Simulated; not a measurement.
# Geometry relaxation of SnO (part 1 of 2)

The run: geometry relaxation of SnO (slab, 4 atoms in the cell). Method and program: DFT PBE+D3(BJ), scalar-relativistic, plane waves, PAW, no spin polarisation.

The structure derives from a Materials Project entry. It belongs to a series of runs on one base structure; here: sheet relaxed with its cell in the plane.

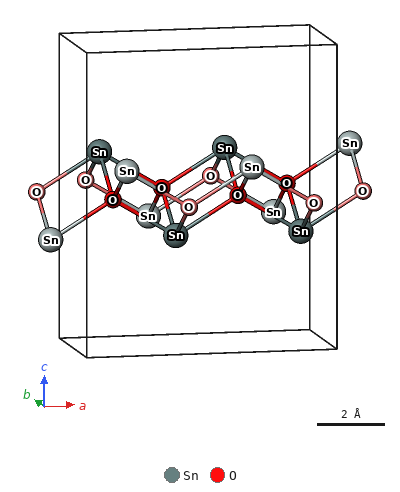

Fig. 1: The input geometry (ball-and-stick view of the 2 × 1 repeat of the cell, with the vacuum cut short, seen slightly off an axis; neighbours outside the cell are drawn fainter). An atom can appear more than once, as a periodic image. Near neighbours in the periodic cell (some may lie outside the picture): Sn has 4 O at 2.25 to 2.26 Å; O has 4 Sn at 2.25 to 2.26 Å.

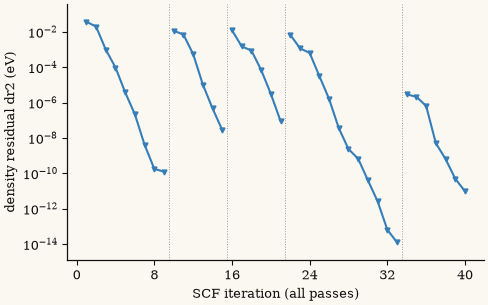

Fig. 2: Convergence of the self-consistent field: density residual dr2 against the SCF iteration. The dotted lines part the SCF passes of the relaxation: geometry steps, rejected trials and re-solves on a re-selected basis. The 5 passes take 6 to 12 iterations each, 40 in all.

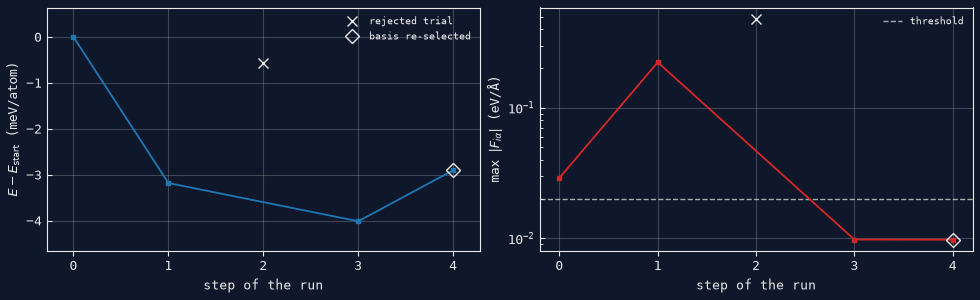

Fig. 3: Progress of the relaxation, step by step (the first geometry is step 0 here and step 1 in the log).

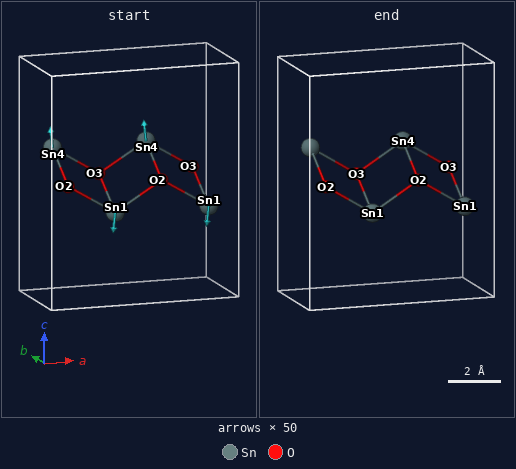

Fig. 4: Before (left) and after (right) the relaxation, at one scale (ball-and-stick view of the 2 × 1 repeat of the cell, with the vacuum cut short, seen slightly off an axis). The teal arrows give the displacements (without the part carried along by the change of the cell), magnified 50 times. The largest moves relative to the cell, 0.017 Å, are those of Sn1 and Sn4. Largest moves by element: Sn 0.017 Å, O 0.002 Å. In the plane the drawn cell goes a 7.742 → 7.648 Å (−1.2 %), b 3.871 → 3.824 Å (−1.2 %). Distances before and after: O2–Sn4 2.264 → 2.250 Å. The energy falls by 4.0 meV per atom in 3 geometry steps. Largest force component: 0.029 eV/Å at the start, 0.0098 eV/Å at the end. The line search rejected the trial step at point 2 (counted from 0) and went back. A last SCF at the same geometry on a re-selected plane-wave basis shifts the energy by +1.1 meV per atom. (Atoms are counted from 1 in the order of the input.)

The input that produced these results follows, with the program's output.

Input file:
```yaml
crystal:
  lattice:
    - [3.8712032, 0.0, 0.0]
    - [-0.00125016, 3.871203, 0.0]
    - [0.0, 0.0, 20.3277038194]
  atoms:
    - { symbol: Sn, position: [0.763453, 0.236547, 0.4427455299] }
    - { symbol: O, position: [0.261944, 0.238056, 0.5] }
    - { symbol: O, position: [0.761944, 0.738056, 0.5] }
    - { symbol: Sn, position: [0.263453, 0.736547, 0.5572544701] }
basis:
  ecutwfc: 420.0
  fft_grid_basis: typed
kpoints:
  mp_grid: { grid: [9, 9, 1] }
hamiltonian:
  xc: pbe
  dispersion: d3bj
  pseudopotentials: { kind: paw }
scf:
  occupations: { method: gaussian, width: 0.05 }
output:
  forces: true
  eigenvalues: true
  stress: true
efield:
  axis: 3
  dipole_correction: true
  ramp_width: 0.04
relax:
  adjacent_minimum: "off"
  f_tol: 0.02
  max_steps: 60
  cell: { fix: [c, alpha, beta], stress_tol: 0.05 }
```

Command:
```bash
dft run input.yaml --threads 4 --pin off --max-ram 8847MiB --backend cpu --events-out ev --progress --plain --runs-dir out
```

The program's output:
```
Engine: dft, x86_64-unknown-linux-gnu
Pseudopotentials: kind: paw
Pseudopotential: Sn, paw, valence charge 14, recommended cutoff 420 eV (normal), Sn.paw
Pseudopotential: O, paw, valence charge 6, recommended cutoff 420 eV (normal), O.paw
Functional definition: PBE
  parameter kappa = 0.804
  parameter beta = 0.06672455060314922
  exchange = pbe_x(kappa = kappa, mu = beta*pi^2/3)
  correlation = pbe_c(beta = beta)
Crystal: 4 atoms, lattice volume = 304.635 Å³
Basis set: ecut = 420 eV, 5995 PW (Γ), exchange–correlation on 54×54×288 points (8 copies of the dense FFT grid, shifted against one another)
Bands: 24, of which v1, the nominal top of the filled ones, is band 20 counted from 1 (19 counted from 0)
Symmetry: 2 space group operations
k-points: 25 of 81 (time reversal used)
Non-local potential: Sn, projectors of the file, l = 0: 2, l = 1: 2, l = 2: 2, l = 3: 2
Non-local potential: O, projectors of the file, l = 0: 2, l = 1: 2, l = 2: 1
PAW form: soft (Blöchl's): semilocal exchange-correlation on the pseudo side does not see the compensation charge
PAW one-centre angular grid: Sn, 590 points (default); XC on 64 Gauss nodes
PAW one-centre angular grid: O, 110 points (default); XC on 64 Gauss nodes
Initial density: superposition of atomic densities (neutral atoms: chi_scale 0, normalization atom), corrected by the library's trained network
Initial wavefunctions: pseudopotential atomic-orbital guess
Functional: x = pbe(κ = 0.804, μ = 0.2195149727645171), c = pbe(β = 0.06672455060314922)
SCF iter   1: F=—  HF=-13183.800542 eV  |F-HF|=—  |Δ(HF+E_count)|=         —  Δρ=2.09e-3  dr2=3.83e-2  ethr=1.77e-3  p=0.000 e·Å  D=3.91e-14 V/Å  ΔV_dip=-0.00 eV  dr2_dipole=3.88e-10  V_vac-E_F(+/−)=3.57/3.57 eV  ⟨swp⟩=6.7  Hψ=2798  notcnv=0
efield: sawtooth ramp at fractional position 0.9800 (placed from the atoms, in the widest stretch of the axis that holds none; the zero of the levels goes with the place), width 0.0400; the density the first Hamiltonian is built on has a dipole p = 0.000 e·Å; the dipole correction subtracts the counter field D = 3.91e-14 V/Å, which shifts the + side's vacuum level by -0.00 eV against the − side's; the planar-averaged density in the ramp window peaks in size at 1.4e-5 e/Å³
preconditioner: auto → Resta (q_TF=auto, 1.945 Å⁻¹)  ε∞=1.6  [insulator: Δε(μ)=2.946 eV  Ē_g=17.423 eV  σ=0.050 eV  W_gap=1.00  n_scr=40 (ndim 8)  ℏωp=13.5 eV  f_vac=0.701  D(μ)=0.00/eV (n_scr^D=0)  ε∞_Penn≈1.6  vacuum switching on, ρ_ref=2.2e-2 e/Å³]
SCF iter   2: F=—  HF=-13183.801620 eV  |F-HF|=—  |Δ(HF+E_count)|=   1.08e-3  Δρ=2.45e-3  dr2=2.00e-2  ethr=9.57e-5  p=-0.000 e·Å  D=-8.03e-6 V/Å  ΔV_dip=0.00 eV  dr2_dipole=4.69e-10  V_vac-E_F(+/−)=3.83/3.83 eV  ⟨swp⟩=4.2  Hψ=1542  notcnv=0
SCF iter   3: F=—  HF=-13183.798354 eV  |F-HF|=—  |Δ(HF+E_count)|=   3.27e-3  Δρ=3.89e-4  dr2=1.00e-3  ethr=4.99e-5  p=-0.000 e·Å  D=-3.48e-6 V/Å  ΔV_dip=0.00 eV  dr2_dipole=2.29e-12  V_vac-E_F(+/−)=3.77/3.77 eV  ⟨swp⟩=2.0  Hψ=873  notcnv=0
SCF iter   4: F=—  HF=-13183.799998 eV  |F-HF|=—  |Δ(HF+E_count)|=   1.64e-3  Δρ=1.26e-4  dr2=9.77e-5  ethr=2.51e-6  p=-0.000 e·Å  D=-1.86e-6 V/Å  ΔV_dip=0.00 eV  dr2_dipole=8.72e-12  V_vac-E_F(+/−)=3.83/3.83 eV  ⟨swp⟩=2.4  Hψ=888  notcnv=0
SCF iter   5: F=—  HF=-13183.800169 eV  |F-HF|=—  |Δ(HF+E_count)|=   1.70e-4  Δρ=3.55e-5  dr2=3.83e-6  ethr=2.44e-7  p=0.000 e·Å  D=1.87e-7 V/Å  ΔV_dip=-0.00 eV  dr2_dipole=4.23e-13  V_vac-E_F(+/−)=3.85/3.85 eV  ⟨swp⟩=2.2  Hψ=897  notcnv=0
SCF iter   6: F=—  HF=-13183.800174 eV  |F-HF|=—  |Δ(HF+E_count)|=   5.01e-6  Δρ=7.50e-6  dr2=2.17e-7  ethr=9.56e-9  p=-0.000 e·Å  D=-2.27e-7 V/Å  ΔV_dip=0.00 eV  dr2_dipole=8.20e-13  V_vac-E_F(+/−)=3.85/3.85 eV  ⟨swp⟩=2.0  Hψ=889  notcnv=0
iter 7 did not close the SCF: its close was put off until two iterations running show no level that it waits for move by more than its bar (scf_convergence_deferred on its scf_iter line)
SCF iter   7: F=-13183.800174 eV  HF=-13183.800174 eV  |F-HF|=1.35e-8  |Δ(HF+E_count)|=   8.42e-7  Δρ=9.66e-7  dr2=4.12e-9  ethr=2.50e-10  p=0.000 e·Å  D=4.78e-7 V/Å  ΔV_dip=-0.00 eV  dr2_dipole=4.41e-12  V_vac-E_F(+/−)=3.85/3.85 eV  ⟨swp⟩=9.9  Hψ=3033  notcnv=0
iter 8 did not close the SCF: its close was put off until two iterations running show no level that it waits for move by more than its bar (scf_convergence_deferred on its scf_iter line)
SCF iter   8: F=-13183.800174 eV  HF=-13183.800174 eV  |F-HF|=1.31e-10  |Δ(HF+E_count)|=   1.53e-8  Δρ=1.43e-7  dr2=1.80e-10  ethr=1.03e-11  p=-0.000 e·Å  D=-1.36e-6 V/Å  ΔV_dip=0.00 eV  dr2_dipole=3.57e-11  V_vac-E_F(+/−)=3.85/3.85 eV  ⟨swp⟩=2.3  Hψ=1996  notcnv=0
SCF iter   9: F=-13183.800174 eV  HF=-13183.800174 eV  |F-HF|=1.46e-10  |Δ(HF+E_count)|=  4.73e-11  Δρ=8.67e-8  dr2=1.26e-10  ethr=1.00e-12  p=0.000 e·Å  D=1.34e-6 V/Å  ΔV_dip=-0.00 eV  dr2_dipole=3.54e-11  V_vac-E_F(+/−)=3.85/3.85 eV  ⟨swp⟩=1.0  Hψ=1776  notcnv=0
SCF 1 converged in 9 iterations: F = -13183.800174 eV  dr2 = 1.26e-10
  greatest PAW one-centre occupation: 0.993 electrons in one spin orbital (limit 2), on the Sn atom at site 3 (counted from 0), in its partial waves of l = 2
relax step   1: F+E_penalty+E_count = -13183.80017443 eV  Δ(F+E_penalty+E_count) = +0.000e0 eV  max|allowed force component| = 2.900e-2 eV/Å  Δτ_max = 0.0000 Å  P = -0.280 GPa  Ω = 304.635 Å³  fix = [c, alpha, beta]  reactions: c +0.035 GPa; alpha +0.000, beta -0.000 GPa/rad  (9 SCF iters, dr2 threshold 1.00e-7 eV, accepted)
Crystal: 4 atoms, lattice volume = 297.790 Å³
Basis set: ecut = 420 eV, 5819 PW (Γ), exchange–correlation on 54×54×288 points (8 copies of the dense FFT grid, shifted against one another)
Initial density: handed on by an earlier stage of this run
Initial wavefunctions: those handed on with the density
iter 1 solved again at ethr=2.79e-5 eV; its pass at ethr=3.10e-3 eV (dr2=1.12e-2 eV) is discarded
SCF iter   1: F=—  HF=-13183.815869 eV  |F-HF|=—  |Δ(HF+E_count)|=         —  Δρ=1.79e-3  dr2=1.18e-2  ethr=2.79e-5  p=0.000 e·Å  D=1.34e-6 V/Å  ΔV_dip=-0.00 eV  dr2_dipole=1.32e-10  V_vac-E_F(+/−)=3.89/3.89 eV  ⟨swp⟩=2.1  Hψ=3829  notcnv=0
efield: sawtooth ramp at fractional position 0.9800 (handed on by an earlier solve), width 0.0400; the density the first Hamiltonian is built on has a dipole p = 0.000 e·Å; the dipole correction subtracts the counter field D = 1.34e-6 V/Å, which shifts the + side's vacuum level by -0.00 eV against the − side's; the planar-averaged density in the ramp window peaks in size at 2.0e-6 e/Å³
preconditioner: auto → Resta (q_TF=auto, 1.952 Å⁻¹)  ε∞=1.6  [insulator: Δε(μ)=3.091 eV  Ē_g=17.531 eV  σ=0.050 eV  W_gap=1.00  n_scr=40 (ndim 8)  ℏωp=13.6 eV  f_vac=0.693  D(μ)=0.00/eV (n_scr^D=0)  ε∞_Penn≈1.6  vacuum switching on, ρ_ref=2.2e-2 e/Å³]
SCF iter   2: F=—  HF=-13183.814403 eV  |F-HF|=—  |Δ(HF+E_count)|=   1.47e-3  Δρ=1.75e-3  dr2=7.12e-3  ethr=2.79e-5  p=-0.000 e·Å  D=-2.86e-6 V/Å  ΔV_dip=0.00 eV  dr2_dipole=6.24e-11  V_vac-E_F(+/−)=3.83/3.83 eV  ⟨swp⟩=2.0  Hψ=935  notcnv=0
SCF iter   3: F=—  HF=-13183.813111 eV  |F-HF|=—  |Δ(HF+E_count)|=   1.29e-3  Δρ=5.46e-4  dr2=5.61e-4  ethr=1.78e-5  p=-0.000 e·Å  D=-1.07e-6 V/Å  ΔV_dip=0.00 eV  dr2_dipole=7.22e-13  V_vac-E_F(+/−)=3.86/3.86 eV  ⟨swp⟩=2.0  Hψ=809  notcnv=0
SCF iter   4: F=—  HF=-13183.813028 eV  |F-HF|=—  |Δ(HF+E_count)|=   8.24e-5  Δρ=6.98e-5  dr2=1.05e-5  ethr=1.40e-6  p=-0.000 e·Å  D=-1.18e-6 V/Å  ΔV_dip=0.00 eV  dr2_dipole=2.23e-12  V_vac-E_F(+/−)=3.86/3.86 eV  ⟨swp⟩=2.0  Hψ=838  notcnv=0
SCF iter   5: F=—  HF=-13183.812896 eV  |F-HF|=—  |Δ(HF+E_count)|=   1.32e-4  Δρ=1.37e-5  dr2=4.70e-7  ethr=2.61e-8  p=-0.000 e·Å  D=-2.03e-6 V/Å  ΔV_dip=0.00 eV  dr2_dipole=3.32e-11  V_vac-E_F(+/−)=3.86/3.86 eV  ⟨swp⟩=2.0  Hψ=1041  notcnv=0
SCF iter   6: F=-13183.812897 eV  HF=-13183.812897 eV  |F-HF|=7.05e-9  |Δ(HF+E_count)|=   3.37e-7  Δρ=2.85e-6  dr2=2.83e-8  ethr=1.00e-9  p=0.000 e·Å  D=1.31e-6 V/Å  ΔV_dip=-0.00 eV  dr2_dipole=7.91e-11  V_vac-E_F(+/−)=3.86/3.86 eV  ⟨swp⟩=8.0  Hψ=2929  notcnv=0
SCF 2 converged in 6 iterations: F = -13183.812897 eV  dr2 = 2.83e-8
relax step   2: F+E_penalty+E_count = -13183.81289669 eV  Δ(F+E_penalty+E_count) = -1.272e-2 eV  max|allowed force component| = 2.231e-1 eV/Å  Δτ_max = 0.0284 Å  P = -0.217 GPa  Ω = 297.790 Å³  energy of the carried Pulay correction = +4.503e-3 eV  fix = [c, alpha, beta]  reactions: c -0.273 GPa; alpha -0.000, beta +0.000 GPa/rad  (6 SCF iters, dr2 threshold 4.00e-7 eV, accepted)
Crystal: 4 atoms, lattice volume = 292.241 Å³
Basis set: ecut = 420 eV, 5691 PW (Γ), exchange–correlation on 54×54×288 points (8 copies of the dense FFT grid, shifted against one another)
iter 1 solved again at ethr=3.26e-5 eV; its pass at ethr=3.10e-3 eV (dr2=1.30e-2 eV) is discarded
SCF iter   1: F=—  HF=-13183.806440 eV  |F-HF|=—  |Δ(HF+E_count)|=         —  Δρ=1.91e-3  dr2=1.27e-2  ethr=3.26e-5  p=0.000 e·Å  D=1.31e-6 V/Å  ΔV_dip=-0.00 eV  dr2_dipole=1.52e-10  V_vac-E_F(+/−)=3.83/3.83 eV  ⟨swp⟩=2.1  Hψ=3879  notcnv=0
efield: sawtooth ramp at fractional position 0.9800 (handed on by an earlier solve), width 0.0400; the density the first Hamiltonian is built on has a dipole p = 0.000 e·Å; the dipole correction subtracts the counter field D = 1.31e-6 V/Å, which shifts the + side's vacuum level by -0.00 eV against the − side's; the planar-averaged density in the ramp window peaks in size at 2.0e-6 e/Å³
preconditioner: auto → Resta (q_TF=auto, 1.959 Å⁻¹)  ε∞=1.6  [insulator: Δε(μ)=3.152 eV  Ē_g=17.717 eV  σ=0.050 eV  W_gap=1.00  n_scr=40 (ndim 8)  ℏωp=13.7 eV  f_vac=0.695  D(μ)=0.00/eV (n_scr^D=0)  ε∞_Penn≈1.6  vacuum switching on, ρ_ref=2.3e-2 e/Å³]
SCF iter   2: F=—  HF=-13183.802762 eV  |F-HF|=—  |Δ(HF+E_count)|=   3.68e-3  Δρ=7.04e-4  dr2=1.52e-3  ethr=3.19e-5  p=-0.000 e·Å  D=-3.39e-6 V/Å  ΔV_dip=0.00 eV  dr2_dipole=6.14e-11  V_vac-E_F(+/−)=3.87/3.87 eV  ⟨swp⟩=2.8  Hψ=1137  notcnv=0
SCF iter   3: F=—  HF=-13183.802679 eV  |F-HF|=—  |Δ(HF+E_count)|=   8.31e-5  Δρ=5.79e-4  dr2=8.94e-4  ethr=3.79e-6  p=0.000 e·Å  D=5.89e-7 V/Å  ΔV_dip=-0.00 eV  dr2_dipole=9.07e-11  V_vac-E_F(+/−)=3.90/3.90 eV  ⟨swp⟩=2.7  Hψ=1021  notcnv=0
SCF iter   4: F=—  HF=-13183.802550 eV  |F-HF|=—  |Δ(HF+E_count)|=   1.29e-4  Δρ=1.83e-4  dr2=7.20e-5  ethr=2.24e-6  p=-0.000 e·Å  D=-1.82e-6 V/Å  ΔV_dip=0.00 eV  dr2_dipole=9.48e-13  V_vac-E_F(+/−)=3.89/3.89 eV  ⟨swp⟩=2.0  Hψ=827  notcnv=0
SCF iter   5: F=—  HF=-13183.802420 eV  |F-HF|=—  |Δ(HF+E_count)|=   1.31e-4  Δρ=4.12e-5  dr2=3.19e-6  ethr=1.80e-7  p=-0.000 e·Å  D=-1.95e-6 V/Å  ΔV_dip=0.00 eV  dr2_dipole=1.06e-11  V_vac-E_F(+/−)=3.89/3.89 eV  ⟨swp⟩=2.0  Hψ=769  notcnv=0
SCF iter   6: F=-13183.802422 eV  HF=-13183.802422 eV  |F-HF|=8.60e-8  |Δ(HF+E_count)|=   2.16e-6  Δρ=6.75e-6  dr2=9.26e-8  ethr=1.00e-9  p=0.000 e·Å  D=1.84e-7 V/Å  ΔV_dip=-0.00 eV  dr2_dipole=3.42e-11  V_vac-E_F(+/−)=3.89/3.89 eV  ⟨swp⟩=6.0  Hψ=3368  notcnv=0
SCF 3 converged in 6 iterations: F = -13183.802422 eV  dr2 = 9.26e-8
  greatest PAW one-centre occupation: 0.994 electrons in one spin orbital (limit 2), on the Sn atom at site 3 (counted from 0), in its partial waves of l = 2
relax step   3: F+E_penalty+E_count = -13183.80242205 eV  Δ(F+E_penalty+E_count) = +1.047e-2 eV  max|allowed force component| = 4.826e-1 eV/Å  Δτ_max = 0.0268 Å  P = +0.650 GPa  Ω = 292.241 Å³  energy of the carried Pulay correction = +8.230e-3 eV  fix = [c, alpha, beta]  (6 SCF iters, dr2 threshold 4.00e-7 eV, rejected (line search))
Crystal: 4 atoms, lattice volume = 297.222 Å³
Basis set: ecut = 420 eV, 5803 PW (Γ), exchange–correlation on 54×54×288 points (8 copies of the dense FFT grid, shifted against one another)
iter 1 solved again at ethr=1.76e-5 eV; its pass at ethr=3.10e-3 eV (dr2=7.05e-3 eV) is discarded
```

The run behind this (4 atoms in its input) took 23 s of wall time on 4 threads of Intel Xeon Platinum 8488C (Sapphire Rapids), with a peak memory of 0.7 GiB. The host was shared with other jobs. The program was a development build.
